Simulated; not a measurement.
**Formation energy and levels of the substitutional impurity C_O in SiO2 (P3_121)**

Charge states of C_O in SiO2 (P3_121), set against the band edges. Model: a cell of 72 host atoms with 1 O taken out and 1 C put in.

Program: an electronic-structure code. Level of theory: place-levels on r2SCAN runs: charge-transition levels and formation energies with image-charge correction and potential alignment at the atomic sites; PAW set soft_1. Results are calculated unless marked as measured.

**1. The structure**

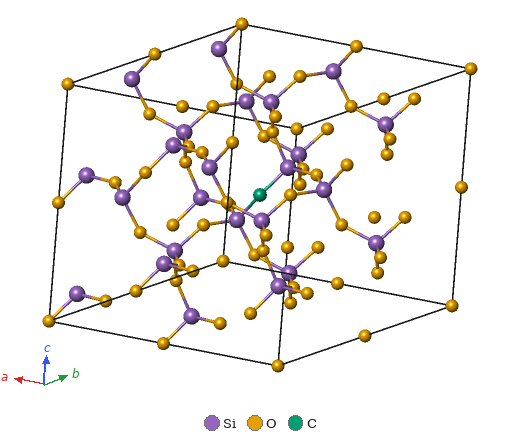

The starting structure, seen from a free direction (silicon purple, oxygen orange, carbon teal). Bonds to atoms that aren't drawn are left out. Some periodic images of atoms are drawn too.

The cell holds 72 atoms: 24 Si, 47 O and 1 C. Cell: a = 9.842 Å, b = 9.842 Å, c = 10.833 Å, α = 90.0°, β = 90.0°, γ = 120.0°. It derives from SiO2 (space group P3_121). Nearest the centre at fractional (0.293, 0.428, 0.559): C14 at 0.00 Å, Si10 at 1.61 Å, Si30 at 1.62 Å, O16 at 2.62 Å, O34 at 2.62 Å, O9 at 2.62 Å, O35 at 2.64 Å, O4 at 2.65 Å.

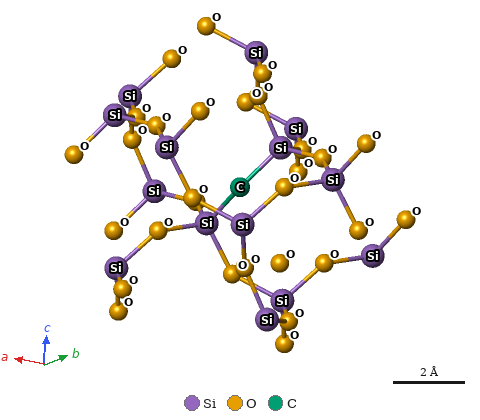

The atoms within 5 Å of the centre. Bonds to atoms that aren't drawn are left out.

Structure file:

```xyz
72
Lattice="9.8422 0.0000 0.0000 -4.9211 8.5236 0.0000 0.0000 0.0000 10.8331" Properties=species:S:1:pos:R:3 pbc="T T T"
Si    1.3066    2.2631    0.0000
Si   -1.1539    1.9987    3.6110
Si    2.3079    0.0000    1.8055
O     0.3072    1.7610    4.2497
O     0.7818    3.6474    0.6387
O    -1.0891    3.1152    2.4442
O     1.3715    1.1466    1.1668
O     3.2424    0.6144    2.9723
O     2.7678    2.5008    4.7778
Si    1.3066    2.2631    5.4165
Si   -1.1539    1.9987    9.0276
Si    2.3079    0.0000    7.2220
O     0.3072    1.7610    9.6663
C     0.7818    3.6474    6.0552
O    -1.0891    3.1152    7.8608
O     1.3715    1.1466    6.5833
O     3.2424    0.6144    8.3889
O     2.7678    2.5008   10.1944
Si   -1.1539    6.5249    0.0000
Si   -3.6145    6.2605    3.6110
Si   -0.1527    4.2618    1.8055
O    -2.1533    6.0228    4.2497
O    -1.6787    7.9092    0.6387
O    -3.5496    7.3770    2.4442
O    -1.0891    5.4084    1.1668
O     0.7818    4.8762    2.9723
O     0.3072    6.7626    4.7778
Si   -1.1539    6.5249    5.4165
Si   -3.6145    6.2605    9.0276
Si   -0.1527    4.2618    7.2220
O    -2.1533    6.0228    9.6663
O    -1.6787    7.9092    6.0552
O    -3.5496    7.3770    7.8608
O    -1.0891    5.4084    6.5833
O     0.7818    4.8762    8.3889
O     0.3072    6.7626   10.1944
Si    6.2277    2.2631    0.0000
Si    3.7672    1.9987    3.6110
Si    7.2290    0.0000    1.8055
O     5.2283    1.7610    4.2497
O     5.7029    3.6474    0.6387
O     3.8320    3.1152    2.4442
O     6.2926    1.1466    1.1668
O     8.1635    0.6144    2.9723
O     7.6889    2.5008    4.7778
Si    6.2277    2.2631    5.4165
Si    3.7672    1.9987    9.0276
Si    7.2290    0.0000    7.2220
O     5.2283    1.7610    9.6663
O     5.7029    3.6474    6.0552
O     3.8320    3.1152    7.8608
O     6.2926    1.1466    6.5833
O     8.1635    0.6144    8.3889
O     7.6889    2.5008   10.1944
Si    3.7672    6.5249    0.0000
Si    1.3066    6.2605    3.6110
Si    4.7684    4.2618    1.8055
O     2.7678    6.0228    4.2497
O     3.2424    7.9092    0.6387
O     1.3715    7.3770    2.4442
O     3.8320    5.4084    1.1668
O     5.7029    4.8762    2.9723
O     5.2283    6.7626    4.7778
Si    3.7672    6.5249    5.4165
Si    1.3066    6.2605    9.0276
Si    4.7684    4.2618    7.2220
O     2.7678    6.0228    9.6663
O     3.2424    7.9092    6.0552
O     1.3715    7.3770    7.8608
O     3.8320    5.4084    6.5833
O     5.7029    4.8762    8.3889
O     5.2283    6.7626   10.1944
```

Screening for the image-charge correction: ε∞ = (2.49, 2.49, 2.52), ε0 = (4.64, 4.64, 4.86), computed on the host (DFPT, PBEsol, on the r2SCAN cell), and a cell off the functional's own equilibrium shifts the ionic part.

The cell's shortest repeat is 9.8 Å.

**2. The runs of each charge state**

Levels follow from differences of total energies between charge states, each relaxed by itself.

Each atom starts 0.05 Å or so off its site in a random direction. Forces are taken at one point at (¼, ¼, ¼). The cell holds 2 electrons more than the neutral one, with a uniform background that keeps it neutral on the whole.

The sampling was tested on the host first: at the k-points planned (1x1x1 shifted 0.25 0.25 0.25) its energy lies 0.000 eV an atom from the dense-mesh value, under the bound of 0.02 eV set for this test; that bounds the host's error, not the defect's.

One state's input; the others differ in charge, spin, start and seed, and in occupations where the table says so.

The input, qm2.relax/input.yaml:

```yaml
crystal:
  lattice:
    - [4.92110207, 0.0, 0.0]
    - [-2.46055103, 4.2617994, 0.0]
    - [0.0, 0.0, 5.41653476]
  atoms:
    - { symbol: Si, position: [0.53102872, 0.53102872, 0.0] }
    - { symbol: Si, position: [0.0, 0.46897128, 0.66666667] }
    - { symbol: Si, position: [0.46897128, 0.0, 0.33333333] }
    - { symbol: O, position: [0.26903805, 0.413213, 0.78458424] }
    - { symbol: O, position: [0.586787, 0.85582505, 0.11791757] }
    - { symbol: O, position: [0.14417495, 0.73096195, 0.4512509] }
    - { symbol: O, position: [0.413213, 0.26903805, 0.21541576] }
    - { symbol: O, position: [0.73096195, 0.14417495, 0.5487491] }
    - { symbol: O, position: [0.85582505, 0.586787, 0.88208243] }
  supercell: [2, 2, 2]
  defects: [{ substitution: { at: 13, symbol: C } }]
total_charge: -2
basis:
  ecutwfc: 500
  xc_grid: 2
hamiltonian:
  xc: r2scan
  pseudopotentials: { kind: paw, paw: { folder: soft_1 } }
kpoints:
  mp_grid: { grid: [1, 1, 1], shift: [0.25, 0.25, 0.25] }
scf:
  occupations: { method: fixed }
  max_iter: 100
output:
  forces: true
  charged_corrections: { epsilon: [2.49, 2.49, 2.52], static_epsilon: [4.64, 4.64, 4.86] }
relax:
  f_tol: 0.02
  max_steps: 80
  random_displacement: { amplitude: 0.05, seed: 3746 }
checkpoint:
  write: "../qm2.relax.run"
  compress: false
  write_wavefunctions: true
  write_every: 100000
```

Command:

```
$ dft run input.yaml --threads 4 --pin off --max-ram 15073MiB --backend cpu --events-out ev --progress --plain --runs-dir out
```

Defect states can disperse in a cell of this size, so the energy is taken again at a 2×2×2 shifted mesh, on the relaxed structure.

The run of this state that the levels use, under r2SCAN:

The input, qm2.point/input.yaml:

```yaml
crystal:
  checkpoint: "../qm2.relax.run"
  host: checkpoint
total_charge: -2
basis:
  ecutwfc: 500
  xc_grid: 2
hamiltonian:
  xc: r2scan
  pseudopotentials: { kind: paw, paw: { folder: soft_1 } }
kpoints:
  mp_grid: { grid: [2, 2, 2], shift: [0.5, 0.5, 0.5] }
scf:
  occupations: { method: fermi_dirac, width: 0.01 }
  max_iter: 100
output:
  forces: true
  eigenvalues: true
  charged_corrections:
    epsilon: [2.49, 2.49, 2.52]
    static_epsilon: [4.64, 4.64, 4.86]
    defect_position: [0.293394, 0.427913, 0.558959]
  eigenstates: { localisation: true }
  populations: true
  band_densities: [{ bands: [v1, v1] }, { bands: [c1, c1] }]
  write_density: true
  write_potential: true
  volumetric_format: npy
checkpoint:
  read: "../qm2.relax.run"
  write: "../qm2.point.run"
  compress: false
  write_wavefunctions: false
  write_every: 100000
```

Relaxations under r2SCAN at one point at (¼, ¼, ¼); times on 4 threads of Arm Neoverse V1, shared host:

| charge | moment (μB) | occupations | outcome | steps | largest displacement against the far atoms (Å) | time |
| --- | --- | --- | --- | --- | --- | --- |
| −2 | 0 | fixed | converged | 11 | 0.61 | 3.3 min |
| −1 | 1 | fixed | converged | 7 | 0.37 | 5 min |
| 0 | 0 | fixed | converged | 8 | 0.32 | 2.7 min |
| 0 | 2 | fixed | converged | 7 | 0.22 | 4.7 min |
| +1 | 1 | fixed | converged | 9 | 0.29 | 9.1 min |
| +1 | 3 | fixed | converged | 10 | 0.26 | 7.6 min |

Single points under r2SCAN at a 2×2×2 shifted mesh; times on 4 threads of Arm Neoverse V1, shared host:

| charge | moment (μB) | occupations | outcome | time |
| --- | --- | --- | --- | --- |
| −2 | 0 | fermi-dirac | converged | 1.8 min |
| −1 | 1 | fermi-dirac | converged | 3.7 min |
| 0 | 0 | fermi-dirac | converged | 1.8 min |
| 0 | 2 | fermi-dirac | converged | 3.8 min |
| +1 | 1 | fermi-dirac | converged | 6.3 min |
| +1 | 3 | fermi-dirac | converged | 4 min |

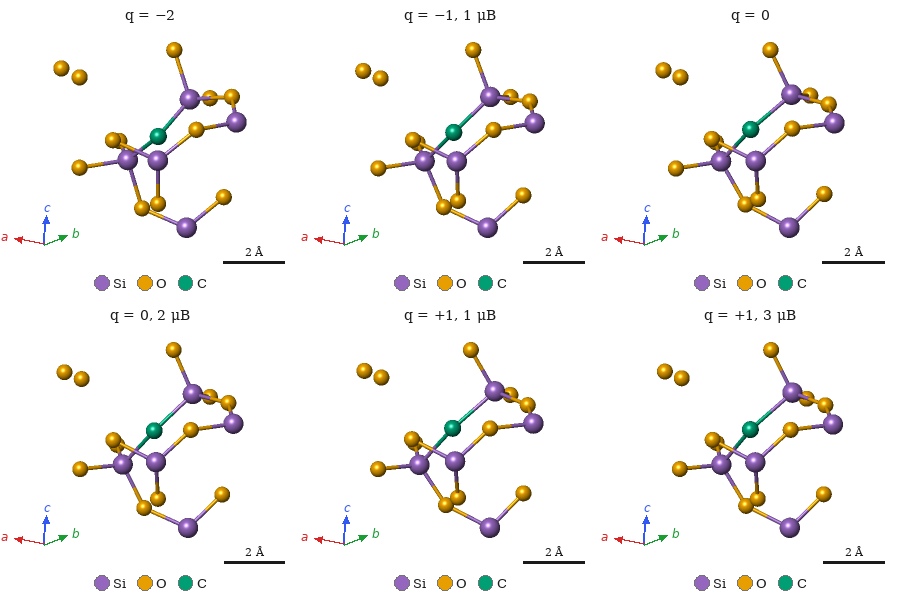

The structures near the centre after relaxation with r2SCAN, by charge. Bonds to atoms that aren't drawn are left out.

Distances (Å) from C14 to the nearest atoms after relaxation with r2SCAN:

| charge | moment (μB) | 1. | 2. | 3. | 4. | 5. | 6. |
| --- | --- | --- | --- | --- | --- | --- | --- |
| −2 | 0 | Si 1.70 | Si 1.70 | O 2.77 | O 2.85 | Si 2.86 | O 2.87 |
| −1 | 1 | Si 1.75 | Si 1.75 | O 2.76 | O 2.81 | O 2.81 | O 2.83 |
| 0 | 0 | Si 1.82 | Si 1.82 | O 2.69 | O 2.73 | O 2.74 | O 2.80 |
| 0 | 2 | Si 1.79 | Si 1.80 | O 2.73 | O 2.78 | O 2.78 | O 2.79 |
| +1 | 1 | Si 1.86 | Si 1.86 | O 2.66 | O 2.66 | O 2.71 | O 2.74 |
| +1 | 3 | Si 1.89 | Si 1.91 | O 2.70 | O 2.71 | O 2.74 | O 2.81 |

**3. place-levels, r2SCAN**

A charged cell interacts with its images and the background, and its potential has another zero than the host's. place-levels removes the first by a point-charge model, screened by the static dielectric constant since the ions have relaxed around the charge, and the second by comparing potentials at atoms far from the defect.

The host is a run of the defect-free crystal in the same cutoffs, grids and k-points, so that basis and sampling errors cancel in part in the differences. The host is run in a cell of 9 atoms on a matching mesh. Its band edges are searched through the zone by a band path, so the gap is smaller than, or equal to, that on the mesh. Chemical potentials are energies per atom of O (O2 molecule) and C (diamond), run with the same functional and cutoff. Carbon is taken as diamond, which semilocal functionals can put about 0.1 eV an atom over graphite.

The input, levels.point.yaml:

```yaml
host:
  run: host.point.run
states: [qm2.point.run, qm1_M1.point.run, q0.point.run, q0_M2.point.run, qp1_M1.point.run, qp1_M3.point.run]
geometry_from:
  qm2.point.run: qm2.relax.run
  qm1_M1.point.run: qm1_M1.relax.run
  q0.point.run: q0.relax.run
  q0_M2.point.run: q0_M2.relax.run
  qp1_M1.point.run: qp1_M1.relax.run
  qp1_M3.point.run: qp1_M3.relax.run
  host.point.run: host.relax.run
chemical_potentials:
  O:
    energy: -565.989614
    dataset: <sha256 of the dataset>
  C:
    energy: -251.553391
    dataset: "<sha256 of the dataset>"
epsilon: [2.49, 2.49, 2.52]
static_epsilon: [4.64, 4.64, 4.86]
vertical:
  - { from: qm2.point.run, to: qm2.point_neutral.run }
  - { from: qm1_M1.point.run, to: qm1_M1.point_neutral.run }
  - { from: qp1_M1.point.run, to: qp1_M1.point_neutral.run }
  - { from: qp1_M3.point.run, to: qp1_M3.point_neutral.run }
```

Command:

```
$ dft place-levels levels.point.yaml -- --threads 4 --pin off --max-ram 15073MiB
```

Numbers of over 12 decimals in the logs are rounded to 6 here.

What it wrote:

```text
[... repeated set-up lines and file paths are left out, and long positions are rounded to six places ...]
(+1/0) 0.657 eV above the valence edge, 5.945 eV under the conduction edge
(0/-1) 4.206 eV above the valence edge, 2.396 eV under the conduction edge
(-1/-2) 5.957 eV above the valence edge, 0.644 eV under the conduction edge
formation energy of charge +1: +7.435 eV with the Fermi level at the valence edge
formation energy of charge 0: +8.092 eV with the Fermi level at the valence edge
formation energy of charge -1: +12.298 eV with the Fermi level at the valence edge
formation energy of charge -2: +18.256 eV with the Fermi level at the valence edge
vertical -2 to 0: no energy, since no alignment is typed
  the change from vertical[0].from (qm2.point.run) to vertical[0].to (qm2.point_neutral.run): by its potential at epsilon [2.49, 2.49, 2.52] it stands at 0.289 0.459 0.538, with an rms radius of about 1.9 Å (0.8 1.2 1.2 Å across the planes of the cell's [...]
vertical -1 to 0: no energy, since no alignment is typed
  the change from vertical[1].from (qm1_M1.point.run) to vertical[1].to (qm1_M1.point_neutral.run): by its potential at epsilon [2.49, 2.49, 2.52] it stands at 0.287 0.443 0.553, with an rms radius of about 1.5 Å (0.4 1.1 1.0 Å across the planes of the cell's [...]
vertical +1 to 0: no energy, since no alignment is typed
  the change from vertical[2].from (qp1_M1.point.run) to vertical[2].to (qp1_M1.point_neutral.run): by its potential at epsilon [2.49, 2.49, 2.52] it stands at 0.284 0.434 0.566, with an rms radius of about 1.5 Å (0.5 1.2 0.9 Å across the planes of the cell's [...]
vertical +1 to 0: no energy, since no alignment is typed
  the change from vertical[3].from (qp1_M3.point.run) to vertical[3].to (qp1_M3.point_neutral.run): by its potential at epsilon [2.49, 2.49, 2.52] it stands at 0.300 0.453 0.554, with an rms radius of about 2.3 Å (0.8 1.7 1.3 Å across the planes of the cell's [...]
  edges by r2scan, gap 6.602 eV; the host is sampled to repeats of 19.68 Å
  the defect's cells are sampled to repeats of 19.68 Å, like sampling
  charge +1: -42402.5417 eV with its correction of +0.422 eV, at epsilon [4.64, 4.64, 4.86], aligned at sites: -0.0261 eV, mean over 36 atomic sites at or beyond 4.92 Å from the defect at [0.2934, 0.4279, 0.5590], with -0.002281 for the charge's moments and [...]
  charge 0: +0.000 eV for its dipole among its images, +0.000 omitted
  charge -1: -42393.6582 eV with its correction of +0.388 eV, at epsilon [4.64, 4.64, 4.86], aligned at sites: +0.0603 eV, mean over 36 atomic sites at or beyond 4.92 Å from the defect at [0.2934, 0.4279, 0.5590], with +0.002767 for the charge's moments and [...]
  charge -2: -42385.6907 eV with its correction of +1.543 eV, at epsilon [4.64, 4.64, 4.86], aligned at sites: +0.1247 eV, mean over 36 atomic sites at or beyond 4.92 Å from the defect at [0.2934, 0.4279, 0.5590], with +0.000000 for the charge's moments and [...]
  charge +1: states[5] (qp1_M3.point.run) stands 0.840 eV higher, with a moment of 3.00 μB against 1.00
  charge 0: states[2] (q0.point.run) stands 1.237 eV higher, with a moment of 0.00 μB against 2.00
  of states[4] (qp1_M1.point.run): its displacements don't fall off away from the defect: farther atoms stand 0.031 Å off the host's places. [...]
  of states[3] (q0_M2.point.run): its displacements don't fall off away from the defect: farther atoms stand 0.027 Å off the host's places. [...]
  of states[1] (qm1_M1.point.run): its displacements don't fall off away from the defect: farther atoms stand 0.028 Å off the host's places. [...]
  of states[0] (qm2.point.run): it parts from the run that its charge is read beside by 2 carriers, of which the mean alone is read, by its potential at epsilon [2.49, 2.49, 2.52], taken for that of held ions (one typed too small widens it): that is narrow, [...]
  of states[5] (qp1_M3.point.run): it parts from the run at its places by a charge that spreads by about 1.7 Å along one vector (1.5 Å or more is wide), by its potential at epsilon [2.49, 2.49, 2.52], taken for that of held ions (one typed too small widens [...]
  of states[2] (q0.point.run): its displacements don't fall off away from the defect: farther atoms stand 0.033 Å off the host's places. [...]
  of vertical[0].from (qm2.point.run): its displacements don't fall off away from the defect: farther atoms stand 0.065 Å off the host's places. [...]
  of vertical[0].to (qm2.point_neutral.run): its displacements don't fall off away from the defect: farther atoms stand 0.065 Å off the host's places. [...]
  of vertical[1].from (qm1_M1.point.run): its displacements don't fall off away from the defect: farther atoms stand 0.028 Å off the host's places. [...]
  of vertical[1].to (qm1_M1.point_neutral.run): its displacements don't fall off away from the defect: farther atoms stand 0.028 Å off the host's places. [...]
  of vertical[2].from (qp1_M1.point.run): its displacements don't fall off away from the defect: farther atoms stand 0.031 Å off the host's places. [...]
  of vertical[2].to (qp1_M1.point_neutral.run): its displacements don't fall off away from the defect: farther atoms stand 0.031 Å off the host's places. [...]
  of vertical[3].from (qp1_M3.point.run): its displacements don't fall off away from the defect: farther atoms stand 0.02 Å off the host's places. [...]
  of vertical[3].to (qp1_M3.point_neutral.run): its displacements don't fall off away from the defect: farther atoms stand 0.02 Å off the host's places. [...]
```

It took 0.67 s on 4 threads of Arm Neoverse V1, shared host.

(Continued in part 2 of 2.)

[Logs are printed without paths, hosts, clocks, repeated set-up lines and the standing remarks that a program may print on its own settings, such as how far it seeks lower states.]

[Hosts, paths, dates, database ids (printed as entryN), source tags and the programs' standing remarks are cut or masked in the printed files.]

[Where a table of states has a column of steps, it counts the stored structures, which are thinned; the runs took as many ionic steps or more.]

[A defect's name tells the site on which it was built; relaxed atoms can leave that site.]

[For some hosts the program warned that the k-mesh of the response run may be too coarse for force constants and the static dielectric constant; such warnings are not shown here.]
